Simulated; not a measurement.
RbLuS$_{2}$: single-point calculation

The run: single-point calculation of RbLuS$_{2}$ (R-3m, 4 atoms in the cell). Method and program: DFT, r2SCAN, PAW with the program's default frozen-core files, scalar-relativistic; levels and slopes on a fine mesh, no spin polarisation.

The structure derives from an entry of the Crystallography Open Database. Figures and captions count atoms from 1; the log counts them from 0 in places.

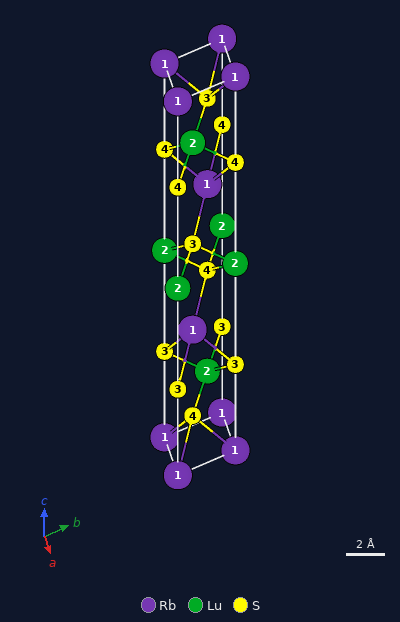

*The structure as given in the input (ball-and-stick view of the cell 3 times as large as that of the calculation, set on its symmetry axes, seen at an oblique angle; atoms are numbered from 1 in the order of the input).*

Near neighbours in the crystal (not all of them lie inside the picture): Rb has 6 S at 3.30 Å; Lu has 6 S at 2.71 Å; S has 3 Lu at 2.71 Å and 3 Rb at 3.30 Å.

**The input**
```yaml
crystal:
  lattice:
    - [1.98743431141, 1.14744573469, 7.63859159488]
    - [-1.98743431141, 1.14744573469, 7.63859159488]
    - [0.0, -2.29489146937, 7.63859159488]
  atoms:
    - { symbol: Rb, position: [0.0, 0.0, 0.0] }
    - { symbol: Lu, position: [0.5, 0.5, 0.5] }
    - { symbol: S, position: [0.229742773765, 0.229742773765, 0.229742773765] }
    - { symbol: S, position: [0.770257226235, 0.770257226235, 0.770257226235] }
kpoints:
  mp_grid: { grid: [6, 6, 6] }
scf:
  occupations: { method: fixed }
hamiltonian:
  xc: r2scan
  pseudopotentials: { kind: paw }
output:
  forces: true
  stress: true
  eigenvalues: true
  eigenstates:
    nscf_kmesh: { grid: [10, 10, 10] }
    de_dk: true
    e_range: [-9, 12.67017228691]
checkpoint:
  write: ck
  write_wavefunctions: false
```

Command:
```bash
dft run input.yaml --threads 1 --pin off --max-ram 3072MiB --backend cpu --events-out ev --progress --plain --runs-dir out
```

**The program's output**
```
basis.fft_grid_basis auto: the FFT boxes are laid along the combinations [[1, 0, -1], [0, 1, -1], [0, 0, 1]] of the cell's own vectors, 3.975, 3.975 and 7.976 Å long. The dense box has 30×30×60 points. Along the cell's own vectors, as sized, it would have 60×60×60, 4.00 times as many. Of the 12 symmetry operations that the crystal satisfies within crystal.symmetry.tolerance (time reversal apart; of a slab, those that keep its plane) the dense box along the cell's own vectors carries 12, and the one as laid loses 8 of those. basis.fft_grid_basis: typed keeps the cell's own vectors: state it where this run's energies or levels are differenced outside the engine with another run's, or held beside a run that keeps those vectors.
Engine: dft, x86_64-unknown-linux-gnu
Pseudopotentials: kind: paw
Pseudopotential: Rb, paw, valence charge 9, recommended cutoff 500 eV (meta_gga), Rb.paw
Pseudopotential: Lu, paw, valence charge 25, recommended cutoff 500 eV (meta_gga), Lu.paw
Pseudopotential: S, paw, valence charge 6, recommended cutoff 500 eV (meta_gga), S.paw
Functional definition: r2SCAN
  parameter k0 = 0.174
  parameter k1 = 0.065
  parameter a1 = 4.9479
  exchange = r2scan_x(k0 = k0, k1 = k1, a1 = a1)
  correlation = r2scan_c
Crystal: 4 atoms, lattice volume = 104.518 Å³
Basis set: ecut = 500 eV, 2679 PW (Γ), FFT grids on a1−a3, a2−a3, a3, exchange–correlation on 120×120×240 points (64 copies of the dense FFT grid, shifted against one another)
Bands: 28, of which v1, the nominal top of the filled ones, is band 23 counted from 1 (22 counted from 0)
Symmetry: 12 space group operations
Space group: R-3m (ITA 166), of the structure as read, at distance tolerance 4.7e-5 Å
k-points: 32 of 216
Non-local potential: Rb, projectors of the file, l = 0: 3, l = 1: 2, l = 2: 2
Non-local potential: Lu, projectors of the file, l = 0: 3, l = 1: 2, l = 2: 2, l = 3: 3
Non-local potential: S, projectors of the file, l = 0: 2, l = 1: 2, l = 2: 2
PAW form: soft (Blöchl's): semilocal exchange-correlation on the pseudo side does not see the compensation charge
PAW frozen core: Rb, regenerated for the run's functional (the file was generated under x = pbe(κ = 0.804, μ = 0.2195149727645171), c = pbe(β = 0.06672455060314922))
PAW frozen core: Lu, regenerated for the run's functional (the file was generated under x = pbe(κ = 0.804, μ = 0.2195149727645171), c = pbe(β = 0.06672455060314922))
PAW frozen core: S, regenerated for the run's functional (the file was generated under x = pbe(κ = 0.804, μ = 0.2195149727645171), c = pbe(β = 0.06672455060314922))
PAW one-centre angular grid: Rb, 302 points (default); XC on 160 Gauss nodes
PAW one-centre angular grid: Lu, 974 points (default); XC on 160 Gauss nodes
PAW one-centre angular grid: S, 302 points (default); XC on 160 Gauss nodes
Initial density: superposition of atomic densities (neutral atoms: chi_scale 0, normalization atom), corrected by the library's trained network
Initial wavefunctions: pseudopotential atomic-orbital guess
Functional: x = r2scan, c = r2scan; τ floored in thin density (d = 2e-4 eV/Å³)
SCF iter   1: F=—  HF=-19841.747204 eV  |F-HF|=—  |Δ(HF+E_count)|=         —  Δρ=6.02e-3  dr2=2.14e-2  dr2_τ=2.56e-2  ethr=1.77e-3  ⟨swp⟩=4.9  Hψ=3279  notcnv=0  defer=79
preconditioner: auto → Resta (q_TF=auto, 2.380 Å⁻¹)  ε∞=5.4  [insulator: Δε(μ)=2.667 eV  Ē_g=10.403 eV  n_scr=28 (ndim 8)  ℏωp=21.8 eV  f_vac=0.052  ε∞_Penn≈5.4]
SCF iter   2: F=—  HF=-19841.777856 eV  |F-HF|=—  |Δ(HF+E_count)|=   3.07e-2  Δρ=4.26e-3  dr2=1.24e-2  dr2_τ=2.92e-3  ethr=4.66e-5  ⟨swp⟩=3.4  Hψ=2357  notcnv=0  defer=93
SCF iter   3: F=—  HF=-19841.767845 eV  |F-HF|=—  |Δ(HF+E_count)|=   1.00e-2  Δρ=2.43e-3  dr2=3.53e-3  dr2_τ=1.95e-4  ethr=2.70e-5  ⟨swp⟩=3.0  Hψ=1727  notcnv=0  defer=93
SCF iter   4: F=—  HF=-19841.768117 eV  |F-HF|=—  |Δ(HF+E_count)|=   2.73e-4  Δρ=4.24e-4  dr2=2.19e-4  dr2_τ=2.91e-5  ethr=7.68e-6  ⟨swp⟩=2.9  Hψ=1999  notcnv=0  defer=93
SCF iter   5: F=—  HF=-19841.768110 eV  |F-HF|=—  |Δ(HF+E_count)|=   7.59e-6  Δρ=1.59e-4  dr2=2.60e-5  dr2_τ=8.88e-7  ethr=4.75e-7  ⟨swp⟩=2.0  Hψ=1067  notcnv=0  defer=91
SCF iter   6: F=—  HF=-19841.768114 eV  |F-HF|=—  |Δ(HF+E_count)|=   3.75e-6  Δρ=2.27e-5  dr2=7.25e-7  dr2_τ=6.25e-8  ethr=5.64e-8  ⟨swp⟩=2.0  Hψ=1600  notcnv=0  defer=33
SCF iter   7: F=—  HF=-19841.768117 eV  |F-HF|=—  |Δ(HF+E_count)|=   3.51e-6  Δρ=5.50e-6  dr2=5.65e-8  dr2_τ=7.91e-9  ethr=1.58e-9  ⟨swp⟩=2.0  Hψ=1376  notcnv=0  defer=32
SCF iter   8: F=—  HF=-19841.768117 eV  |F-HF|=—  |Δ(HF+E_count)|=   2.01e-8  Δρ=1.97e-6  dr2=8.65e-9  dr2_τ=2.73e-10  ethr=1.23e-10  ⟨swp⟩=2.0  Hψ=1518  notcnv=0  defer=32
SCF iter   9: F=—  HF=-19841.768117 eV  |F-HF|=—  |Δ(HF+E_count)|=  2.95e-10  Δρ=5.04e-7  dr2=3.05e-10  dr2_τ=4.17e-11  ethr=1.88e-11  ⟨swp⟩=2.0  Hψ=1600  notcnv=0  defer=32
SCF iter  10: F=—  HF=-19841.768117 eV  |F-HF|=—  |Δ(HF+E_count)|=  5.46e-11  Δρ=1.22e-7  dr2=1.39e-11  dr2_τ=1.78e-12  ethr=1.00e-12  ⟨swp⟩=2.0  Hψ=1600  notcnv=0  defer=32
SCF iter  11: F=-19841.768117 eV  HF=-19841.768117 eV  |F-HF|=3.64e-12  |Δ(HF+E_count)|=  7.28e-12  Δρ=2.87e-8  dr2=7.27e-13  dr2_τ=2.11e-13  ethr=1.00e-12  ⟨swp⟩=12.7  Hψ=6185  notcnv=0
SCF 1 converged in 11 iterations: F = -19841.768117 eV  dr2 = 7.27e-13
  greatest PAW one-centre occupation: 0.996 electrons in one spin orbital (limit 2), on the Lu atom at site 1 (counted from 0), in its partial waves of l = 0
```

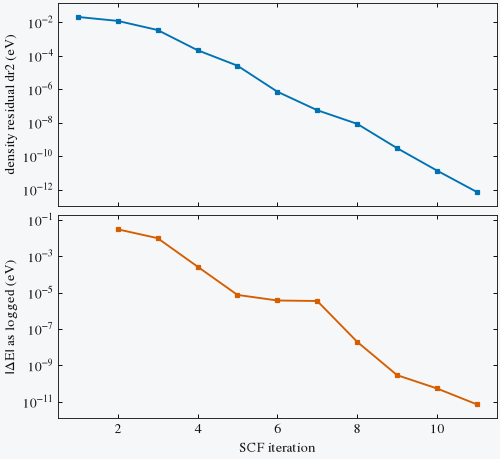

*Convergence of the self-consistent field: density residual dr2 and size of the energy change against the SCF iteration.*

The residual falls at every step.

```
NSCF: frozen V_eff on 116 k-points
SCF converged after 11 iterations
Free energy (F): -19841.768117 eV
Harris-Foulkes:  -19841.768117 eV  (|F-HF|=3.64e-12)
Internal energy: -19841.768117 eV  (E = F + TS)
E sigma→0 (E₀):  -19841.768117 eV
Fermi energy:    6.902553 eV
--- Per-component energies (eV) ---
  E_band       = -188.966629
  E_kinetic    = 827.609867
  E_local      = -9845.689558  (includes V_loc(G=0)·N_el)
  E_nonlocal   = 798.009678
  E_hartree    = 4158.629884
  E_xc         = -525.801076
  E_vxc        = -635.791420  (∫ρ·V_xc dr)
  E_paw        = -11236.654736  (= ΣΔE_a)
  E_vpaw       = 316.822130  (= ΣTr[D̂ρ^β])
  E_aug_tail   = 0.000016  (compensation charges beyond the density's cutoff)
  E_vtau       = 32.812852  (kinetic-family band-sum trace: ∫τ·v_τ [+ j·A + Jᵃ·Aᵃ] dr)
  E_ewald      = -4018.183254
  E_core_change = 0.311062  (= ΣΔE_core)
  E_smearing   = -0.000000  (= −TS)
  E_closure    = -0.000000  (closes the sum)
  Σ components = -19841.768117   (vs F -19841.768117, Δ=0.00e0)
--- Forces (eV/Å), atoms counted from 1 ---
  atom   1  Rb     0.00000000     0.00000000    -0.00000000
  atom   2  Lu    -0.00000000     0.00000000     0.00000000
  atom   3  S      0.00000000    -0.00000000    -0.00103749
  atom   4  S      0.00000000     0.00000000     0.00103749
  max |Σ_I F_I| component: 2.17e-19 eV/Å
--- Stress (GPa, compression-positive) ---
        0.020742       0.000000       0.000000
        0.000000       0.020742      -0.000000
        0.000000      -0.000000       0.004772
  P = ⅓ Tr σ = 0.0154 GPa (0.154 kbar)
--- Band table (eV; the first three rows and the last of 32) ---
  k-point 0: bands = ["-49.6171", "-20.0788", "-19.7009", "-19.5881", "-19.5881", "-5.3047", "-4.8590", "-3.4133", "-3.4133", "-3.0026", "3.2215", "3.2215", "3.2410", "3.2742", "3.2892", "3.2892", "3.3210", "3.6586", "5.1597", "5.1597", "6.6228", "6.9026", "6.9026", "10.5674", "11.0846", "11.0846", "11.1899", "13.0203"]
  k-point 1: bands = ["-49.6164", "-20.0633", "-19.6942", "-19.6190", "-19.5948", "-5.1494", "-4.7808", "-3.5474", "-3.4520", "-3.0971", "3.2169", "3.2305", "3.2485", "3.2690", "3.2771", "3.2882", "3.3072", "3.9740", "4.8627", "5.2489", "5.8607", "6.5789", "6.6155", "10.7249", "11.1739", "11.6571", "12.0436", "12.6340"]
  k-point 2: bands = ["-49.6149", "-20.0320", "-19.6851", "-19.6757", "-19.6080", "-4.8837", "-4.6049", "-3.7233", "-3.5279", "-3.2845", "3.2256", "3.2385", "3.2438", "3.2734", "3.2858", "3.2887", "3.2919", "4.0114", "4.4893", "5.1244", "5.3881", "6.1057", "6.2226", "10.2405", "11.8385", "12.4054", "12.5909", "13.2017"]
  k-point 31: bands = ["-49.6171", "-20.0798", "-19.6998", "-19.5881", "-19.5881", "-5.5444", "-4.3903", "-3.4134", "-3.4134", "-3.2821", "3.2171", "3.2207", "3.2207", "3.2741", "3.2891", "3.2891", "3.3210", "4.1168", "5.1982", "5.1982", "5.8716", "6.8157", "6.8157", "11.1507", "11.1507", "11.2105", "11.3563", "12.8740"]
--- Fermi surface from the table of eigenstates not read: on its mesh, or on one of the eight of every second point, the electrons fill whole bands (an insulator's do; a metal wants a denser output.eigenstates.nscf_kmesh) ---
```

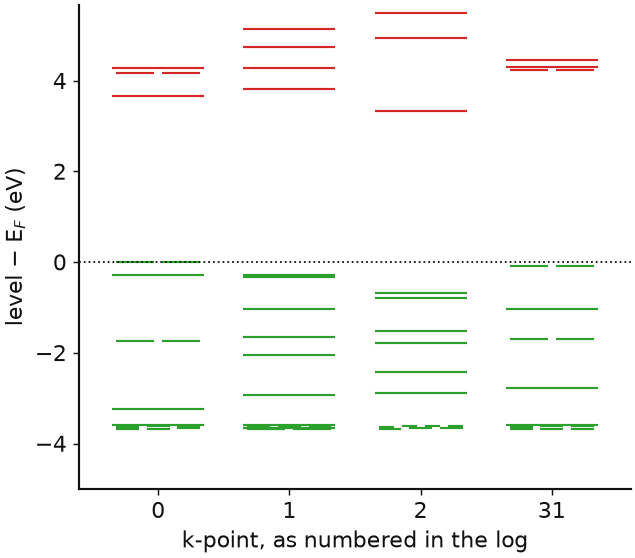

*Kohn–Sham levels near the Fermi level (dotted) at the few k-points that the log prints; levels within 0.02 eV of each other stand side by side.*

Among these points the highest filled and lowest empty levels are 3.34 eV apart; the gap on the full mesh, 2.67 eV, has an edge at a point that isn't printed.

**Summary**

| quantity | value |
| --- | --- |
| outcome | converged |
| space group (tolerance 0.01 Å) | R-3m (166) |
| electrons treated | 46 |
| free energy | −19841.7681 eV |
| Fermi energy | 6.903 eV |
| gap on the k-point mesh | 2.67 eV |
| pressure | 0.02 GPa |
| largest force (length of the vector) | 0.001 eV/Å |
| hardware | 1 thread of Intel Xeon (Sapphire Rapids), 64 GiB of memory available, shared host |
| wall time | 26 s |
| peak memory | 0.7 GiB |
